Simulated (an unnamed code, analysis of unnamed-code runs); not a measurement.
**Sr4P2O(001): segregation of Te_P**

How does the energy of Te_P change with depth under the (001) face of Sr4P2O? Model: a cell of 56 host atoms with 1 P taken out and 1 Te put in, a symmetric slab with vacuum.

Program: the unnamed code. Level of theory: plane-wave PAW DFT, PBE and LDA; a slab with vacuum, neutral defects. Results are calculated unless marked as measured.

### Step 1. The structure

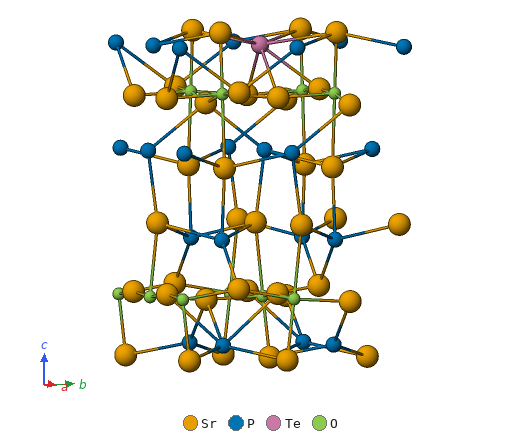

Start, viewed from the side, with the c axis up; strontium orange, phosphorus blue, tellurium pink, oxygen green. Some periodic images of atoms are drawn too.

The cell holds 56 atoms: 32 Sr, 15 P, 1 Te and 8 O. Cell: a = 9.629 Å, b = 9.629 Å, c = 27.000 Å, α = 90.0°, β = 90.0°, γ = 90.0°. It derives from Sr4P2O (space group I4/mmm), repeated 2×2×1. Vacuum lies along c. Nearest the centre at fractional (0.500, 0.489, 0.729): Te10 at 0.00 Å, Sr17 at 3.15 Å, Sr1 at 3.16 Å, Sr29 at 3.16 Å, Sr32 at 3.19 Å, Sr4 at 3.19 Å, Sr3 at 3.34 Å, Sr15 at 3.74 Å.

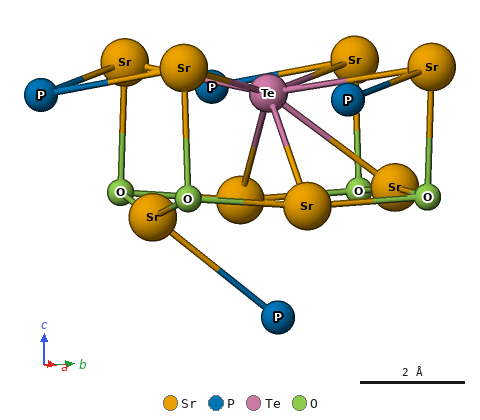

The atoms within 5 Å of the centre.

Coordinates:

```xyz
56
Lattice="9.6285 0.0000 0.0000 0.0000 9.6285 0.0000 0.0000 0.0000 27.0000" Properties=species:S:1:pos:R:3
Sr    2.7208    2.4130   20.2339
Sr    4.8220    5.1267    6.7553
Sr    4.8191    2.3797   17.2852
Sr    2.4464    4.8199   17.5420
Sr    4.8143    4.5150   12.3348
Sr    2.1070    2.4102   14.6524
Sr    2.4094    4.8554    9.4423
Sr    4.7788    2.4103    9.1611
P     2.2857    2.4091    7.3147
Te    4.8187    4.7108   19.6764
P     4.8205    4.9040   15.3248
P     2.5106    2.4101   11.6623
O     2.4278    2.4129   17.7062
O     4.8169    4.8332    9.2832
Sr    2.1040    7.2228   20.2336
Sr    4.8176    9.3237    6.7552
Sr    4.8198    7.2607   17.8291
Sr    2.3783    9.6344   17.5465
Sr    4.8179    9.9358   12.3367
Sr    2.7161    7.2291   14.6557
Sr    2.4094    9.5935    9.4456
Sr    4.8535    7.2247    9.7033
P     2.5185    7.2248    7.3119
P     4.8193    9.7565   19.6748
P     4.8200    9.5338   15.3270
P     2.3275    7.2234   11.6649
O     2.3970    7.2268   17.7041
O     4.8165    9.6161    9.2829
Sr    6.9164    2.4086   20.2338
Sr    9.6315    4.5074    6.7550
Sr    9.6335    2.4465   17.8287
Sr    7.1925    4.8200   17.5460
Sr    9.6339    5.1215   12.3364
Sr    7.5293    2.4141   14.6540
Sr    7.2238    4.7793    9.4473
Sr    9.6678    2.4102    9.7035
P     7.3319    2.4104    7.3128
P     9.6347    4.9423   19.6740
P     9.6335    4.7190   15.3267
P     7.1400    2.4098   11.6645
O     7.2105    2.4125   17.7063
O     9.6308    4.8016    9.2830
Sr    7.5364    7.2267   20.2340
Sr    9.6336    9.9401    6.7553
Sr    9.6337    7.1940   17.2852
Sr    7.2605    9.6341   17.5423
Sr    9.6301    9.3278   12.3337
Sr    6.9226    7.2249   14.6524
Sr    7.2233    9.6695    9.4440
Sr    9.5932    7.2242    9.1597
P     7.1011    7.2246    7.3145
P     9.6336    9.5244   19.6760
P     9.6342    9.7178   15.3243
P     7.3252    7.2239   11.6624
O     7.2425    7.2271   17.7062
O     9.6308    9.6468    9.2848
```

The cell's shortest repeat is 9.6 Å.

### Step 2. The clean slab

The slab is cut stoichiometric, symmetric and without a dipole, at the in-plane lattice of the database's bulk structure, and all its atoms relax. Miller indices refer to pymatgen's conventional standard cell, whose axes can be ordered otherwise than in the space-group symbol.

slab/input.yaml

```yaml
crystal:
  lattice:
    - [4.814256, 0.0, 0.0]
    - [0.0, 4.814256, 0.0]
    - [0.0, 0.0, 27.0]
  atoms:
    - { symbol: Sr, position: [0.5, 0.5, 0.7518156] }
    - { symbol: Sr, position: [1.0, 1.0, 0.2481844] }
    - { symbol: Sr, position: [1.0, 0.5, 0.6481053] }
    - { symbol: Sr, position: [0.5, 1.0, 0.6481053] }
    - { symbol: Sr, position: [1.0, 1.0, 0.4556049] }
    - { symbol: Sr, position: [0.5, 0.5, 0.5443951] }
    - { symbol: Sr, position: [0.5, 1.0, 0.3518946] }
    - { symbol: Sr, position: [1.0, 0.5, 0.3518946] }
    - { symbol: P, position: [0.5, 0.5, 0.2718843] }
    - { symbol: P, position: [1.0, 1.0, 0.7281157] }
    - { symbol: P, position: [1.0, 1.0, 0.568095] }
    - { symbol: P, position: [0.5, 0.5, 0.431905] }
    - { symbol: O, position: [0.5, 0.5, 0.6481053] }
    - { symbol: O, position: [1.0, 1.0, 0.3518946] }
basis:
  ecutwfc: 420
  xc_grid: 2
hamiltonian:
  xc: pbe
kpoints:
  mp_grid: { grid: [4, 4, 1] }
scf:
  occupations: { method: fermi_dirac, width: 0.01 }
  max_iter: 80
relax:
  f_tol: 0.01
  max_steps: 100
  random_displacement: { amplitude: 0.03, seed: 1574 }
output:
  forces: true
  eigenvalues: true
```

Started as:

```console
$ dft run input.yaml --threads 4 --pin off --max-ram 18841MiB --backend cpu --events-out ev --progress --plain --runs-dir out
```

Numbers of over 12 decimals in the logs are rounded to 6 here.

Log:

```text
[... repeated set-up lines and file paths are left out, and long positions are rounded to six places ...]
The last accepted step is kept in <dir> (removed where the run ends without a failure and the disk answers)
Engine: dft, aarch64-unknown-linux-gnu
Pseudopotentials: kind: paw
Pseudopotential: Sr, paw, valence charge 10, recommended cutoff 420 eV (normal), Sr.paw
Pseudopotential: P, paw, valence charge 5, recommended cutoff 420 eV (normal), P.paw
Pseudopotential: O, paw, valence charge 6, recommended cutoff 420 eV (normal), O.paw
Functional definition: PBE
  parameter kappa = 0.804
  parameter beta = 0.066725
  exchange = pbe_x(kappa = kappa, mu = beta*pi^2/3)
  correlation = pbe_c(beta = beta)
Crystal: 14 atoms, lattice volume = 625.781 Å³
Basis set: ecut = 420 eV, 12135 PW (Γ), exchange–correlation on 72×72×384 points (8 copies of the dense FFT grid, shifted against one another)
Bands: 70, of which v1, the nominal top of the filled ones, is band 56 counted from 1 (55 counted from 0)
Symmetry: 1 space group operations
k-points: 10 of 16 (time reversal used)
Non-local potential: Sr, projectors of the file, l = 0: 3, l = 1: 2, l = 2: 2
Non-local potential: P, projectors of the file, l = 0: 2, l = 1: 2, l = 2: 2
Non-local potential: O, projectors of the file, l = 0: 2, l = 1: 2, l = 2: 1
PAW form: soft (Blöchl's): semilocal exchange-correlation on the pseudo side does not see the compensation charge
PAW one-centre angular grid: Sr, 110 points (default); XC on 64 Gauss nodes
PAW one-centre angular grid: P, 110 points (default); XC on 64 Gauss nodes
PAW one-centre angular grid: O, 110 points (default); XC on 64 Gauss nodes
Initial density: superposition of atomic densities (neutral atoms: chi_scale 0, normalization atom), corrected by the library's trained network
Initial wavefunctions: pseudopotential atomic-orbital guess
Functional: x = pbe(κ = 0.804, μ = 0.219515), c = pbe(β = 0.066725)
SCF iter   1: F=—  HF=-32526.452571 eV  |F-HF|=—  |Δ(HF+E_count)|=         —  Δρ=1.85e-3  dr2=3.97e-2  ethr=1.77e-3  ⟨swp⟩=15.0  Hψ=4973  notcnv=0  defer=10
preconditioner: auto → Resta (q_TF=auto, 2.048 Å⁻¹)  ε∞=2.2  [insulator: Δε(μ)=1.288 eV  Ē_g=12.915 eV  σ=0.010 eV  W_gap=1.00  n_scr=96 (ndim 8)  ℏωp=14.2 eV  f_vac=0.377  D(μ)=0.00/eV (n_scr^D=0)  ε∞_Penn≈2.2  vacuum switching on, ρ_ref=1.2e-2 e/Å³]
SCF iter   2: F=—  HF=-32526.451440 eV  |F-HF|=—  |Δ(HF+E_count)|=   1.13e-3  Δρ=1.58e-3  dr2=1.13e-2  ethr=3.54e-5  ⟨swp⟩=4.0  Hψ=1549  notcnv=0  defer=59
SCF iter   3: F=—  HF=-32526.449870 eV  |F-HF|=—  |Δ(HF+E_count)|=   1.57e-3  Δρ=3.77e-4  dr2=1.65e-3  ethr=1.01e-5  ⟨swp⟩=2.7  Hψ=1214  notcnv=0  defer=59
[...]
relax step   6: F+E_penalty+E_count = -32526.57654725 eV  Δ(F+E_penalty+E_count) = -1.868e-4 eV  max|allowed force component| = 2.462e-3 eV/Å  Δτ_max = 0.0105 Å  (6 SCF iters, accepted)
SCF converged after 6 iterations
Free energy (F): -32526.576547 eV
Harris-Foulkes:  -32526.576547 eV  (|F-HF|=2.97e-9)
Internal energy: -32526.576547 eV  (E = F + TS)
E sigma→0 (E₀):  -32526.576547 eV
Fermi energy:    3.657795 eV
--- Per-component energies (eV) ---
  E_band       = -1219.726954
  E_kinetic    = 2590.141989
  E_local      = -46229.835720  (includes V_loc(G=0)·N_el)
  E_nonlocal   = 1845.812519
  E_hartree    = 21365.663730
  E_xc         = -1783.082596
  E_vxc        = -1731.589704  (∫ρ·V_xc dr)
  E_paw        = -24149.729566  (= ΣΔE_a)
  E_vpaw       = -425.602358  (= ΣTr[D̂ρ^β])
  E_aug_tail   = 0.004854  (compensation charges beyond the density's cutoff)
  E_ewald      = 13834.448242
  E_smearing   = -0.000000  (= −TS)
  E_closure    = -0.000000  (closes the sum)
  Σ components = -32526.576547   (vs F -32526.576547, Δ=0.00e0)
--- Forces (eV/Å), atoms counted from 1 ---
  atom   1  Sr     0.00006724    -0.00009592     0.00023633
  atom   2  Sr     0.00025509    -0.00004764    -0.00037780
  atom   3  Sr    -0.00009873     0.00000745    -0.00113411
  atom   4  Sr    -0.00011788    -0.00010525    -0.00117929
  atom   5  Sr    -0.00022832    -0.00028886    -0.00032791
  atom   6  Sr     0.00067400     0.00008340     0.00038428
  atom   7  Sr     0.00008423    -0.00006833     0.00108712
  atom   8  Sr     0.00005212     0.00013221     0.00105629
  atom   9  P      0.00001093     0.00005288    -0.00192937
  atom  10  P     -0.00001720    -0.00003252     0.00184534
  atom  11  P     -0.00033421     0.00013925     0.00239189
  atom  12  P     -0.00022223     0.00012217    -0.00211853
  atom  13  O      0.00004971     0.00000203     0.00246197
  atom  14  O     -0.00016007     0.00009499    -0.00240057
  max |Σ_I F_I| component: 1.47e-5 eV/Å
--- Band table (eV; the first three rows and the last of 10) ---
  k-point 0: bands = ["-32.4567", "-32.4567", "-32.2969", "-32.2821", [... 62 left out ...] "5.6830", "5.7814", "5.8279", "6.1131"]
  k-point 1: bands = ["-32.4561", "-32.4561", "-32.2942", "-32.2838", [... 62 left out ...] "6.0637", "6.1267", "6.1419", "6.4550"]
  [... further k-points left out ...]
--- Relaxed structure (6 steps of the walk, 5 accepted, 0 SCFs on fresh bases) ---
  F+E_penalty+E_count = -32526.57654725 eV   max|allowed force component| = 2.462e-3 eV/Å
  atoms:
    - { symbol: Sr, position: [0.500836, 0.500915, 0.750899] }
    - { symbol: Sr, position: [1.000717, 1.000827, 0.248697] }
    - { symbol: Sr, position: [1.000891, 0.500874, 0.651058] }
    - { symbol: Sr, position: [0.500928, 1.000882, 0.651059] }
    - { symbol: Sr, position: [1.000764, 1.000917, 0.456520] }
    - { symbol: Sr, position: [0.500664, 0.500885, 0.543071] }
    - { symbol: Sr, position: [0.500802, 1.000791, 0.348535] }
    - { symbol: Sr, position: [1.000817, 0.500801, 0.348536] }
    - { symbol: P, position: [0.500840, 0.500777, 0.269612] }
    - { symbol: P, position: [1.000933, 1.000869, 0.729983] }
    - { symbol: P, position: [1.000997, 1.000841, 0.567946] }
    - { symbol: P, position: [0.500870, 0.500762, 0.431644] }
    - { symbol: O, position: [0.500889, 0.500880, 0.657555] }
    - { symbol: O, position: [1.000809, 1.000799, 0.342040] }
```

Run time: 68 s. Hardware: 4 threads of Arm Neoverse V2, shared host; peak memory 1.3 GiB.

The steps of the relaxation:

```
step  energy less that of the first step (eV)  largest force component (eV/Å)
   1                                   0.0000                          0.3836
   2                                   0.1146                          0.8175
   3                                  -0.0855                          0.1929
   4                                  -0.1164                          0.1021
   5                                  -0.1257                          0.0120
   6                                  -0.1259                          0.0025
```

Relaxation step 2 was tried and not accepted.

The atoms that moved most (Å, from the sites as typed, ahead of the random displacement, the mean shift of all atoms taken out):

```
atom     dx     dy      dz  length
 O13  0.000  0.000   0.261   0.261
 O14  0.000  0.000  -0.261   0.261
 Sr4  0.000  0.000   0.085   0.085
 Sr7  0.000  0.000  -0.085   0.085
 Sr3  0.000  0.000   0.085   0.085
 Sr8  0.000  0.000  -0.085   0.085
 P10  0.000  0.000   0.056   0.056
  P9  0.000  0.000  -0.056   0.056
```

The relaxed structure:

```xyz
14
Lattice="4.8143 0.0000 0.0000 0.0000 4.8143 0.0000 0.0000 0.0000 27.0000" Properties=species:S:1:pos:R:3
Sr    2.4112    2.4115   20.2743
Sr    4.8177    4.8182    6.7148
Sr    4.8185    2.4113   17.5786
Sr    2.4116    4.8185   17.5786
Sr    4.8179    4.8187   12.3260
Sr    2.4103    2.4114   14.6629
Sr    2.4110    4.8181    9.4105
Sr    4.8182    2.4110    9.4105
P     2.4112    2.4109    7.2795
P     4.8187    4.8184   19.7095
P     4.8191    4.8183   15.3346
P     2.4113    2.4108   11.6544
O     2.4114    2.4114   17.7540
O     4.8181    4.8181    9.2351
```

With the common shift taken out, atoms move by up to 0.26 Å from the bulk-cut sites, and by up to 0.26 Å along the normal.

On a dense mesh the slab's energy differs by 2 meV an atom, so the sampling is kept; the layers are compared at one sampling, where most of this error should cancel, which was not tested.

### Step 3. Does the supercell reconstruct?

The clean supercell is relaxed from displaced atoms, since a reconstruction that only the larger cell allows would otherwise be counted to the defect.

pristine.relax/input.yaml

```yaml
crystal:
  lattice:
    - [9.628512, 0.0, 0.0]
    - [0.0, 9.628512, 0.0]
    - [0.0, 0.0, 27.0]
  atoms:
    - { symbol: Sr, position: [0.25041808, 0.25045744, 0.75089868] }
    - { symbol: Sr, position: [0.5003586, 0.50041372, 0.24869698] }
    - { symbol: Sr, position: [0.50044526, 0.25043695, 0.65105819] }
    - { symbol: Sr, position: [0.25046409, 0.50044078, 0.65105911] }
[... 46 atom lines left out ...]
    - { symbol: P, position: [0.75041981, 0.75038848, 0.26961236] }
    - { symbol: P, position: [1.00046643, 1.00043436, 0.72998272] }
    - { symbol: P, position: [1.00049841, 1.00042057, 0.56794642] }
    - { symbol: P, position: [0.75043499, 0.75038076, 0.4316444] }
    - { symbol: O, position: [0.75044472, 0.75043993, 0.65755491] }
    - { symbol: O, position: [1.00040431, 1.00039929, 0.34204034] }
basis:
  ecutwfc: 420
  xc_grid: 2
hamiltonian:
  xc: pbe
kpoints:
  mp_grid: { grid: [2, 2, 1] }
scf:
  occupations: { method: fermi_dirac, width: 0.01 }
  max_iter: 100
output:
  forces: true
relax:
  f_tol: 0.015
  max_steps: 80
  random_displacement: { amplitude: 0.05, seed: 1583 }
```

Log:

```text
[...]
Crystal: 56 atoms, lattice volume = 2503.123 Å³
Basis set: ecut = 420 eV, 48823 PW (Γ), exchange–correlation on 144×144×384 points (8 copies of the dense FFT grid, shifted against one another)
Bands: 280, of which v1, the nominal top of the filled ones, is band 224 counted from 1 (223 counted from 0)
Symmetry: 1 space group operations
k-points: 4
[...]
SCF iter   1: F=—  HF=-130106.003734 eV  |F-HF|=—  |Δ(HF+E_count)|=         —  Δρ=1.72e-3  dr2=2.18e-1  ethr=1.77e-3  ⟨swp⟩=14.5  Hψ=8062  notcnv=0  defer=40
[...]
SCF iter   7: F=-130105.989413 eV  HF=-130105.989416 eV  |F-HF|=2.39e-6  |Δ(HF+E_count)|=   3.02e-6  Δρ=8.89e-6  dr2=3.99e-6  ethr=1.26e-9  ⟨swp⟩=4.0  Hψ=4708  notcnv=0
SCF 1 converged in 7 iterations: F = -130105.989413 eV  dr2 = 3.99e-6
[...]
- { symbol: P, position: [0.262341, 0.750634, 0.270683] }
    - { symbol: P, position: [0.501304, 1.013570, 0.728567] }
    - { symbol: P, position: [0.501371, 0.990444, 0.567537] }
    - { symbol: P, position: [0.242507, 0.750488, 0.431905] }
    - { symbol: O, position: [0.249725, 0.750840, 0.655577] }
    - { symbol: O, position: [0.501007, 0.998983, 0.343682] }
[...]
- { symbol: O, position: [0.749649, 0.250837, 0.655659] }
    - { symbol: O, position: [1.001013, 0.498957, 0.343686] }
[...]
- { symbol: Sr, position: [1.000944, 0.969045, 0.456672] }
    - { symbol: Sr, position: [0.719746, 0.750641, 0.542550] }
    - { symbol: Sr, position: [0.750979, 1.004538, 0.349649] }
    - { symbol: Sr, position: [0.997113, 0.750564, 0.339120] }
    - { symbol: P, position: [0.738286, 0.750615, 0.270779] }
    - { symbol: P, position: [1.001302, 0.989464, 0.728612] }
    - { symbol: P, position: [1.001369, 1.009547, 0.567436] }
    - { symbol: P, position: [0.761563, 0.750536, 0.431811] }
    - { symbol: O, position: [0.752968, 0.750869, 0.655657] }
    - { symbol: O, position: [1.001014, 1.002178, 0.343753] }
[key lines of the parts left out:]
SCF converged after 7 iterations
Free energy (F): -130106.541526 eV
Fermi energy:    3.658979 eV
```

Run time: 6.6 min. Hardware: 4 threads; peak memory 11 GiB; 25 min of CPU time.

Atoms end at most 0.31 Å from the small cell's positions: the larger cell lets the slab distort, and the defects are built on the new structure.

(Part 1 of 3 ends here.)

[Logs are printed without paths, hosts, clocks, repeated set-up lines and the standing remarks that a program may print on its own settings, such as how far it seeks lower states.]

[Hosts, paths, dates, database ids (printed as entryN), source tags and the programs' standing remarks are cut or masked in the printed files.]

[Maps of the electrostatic potential energy from the unnamed code leave out the sawtooth potential of an applied field or a dipole correction, so their vacuum need not be flat.]
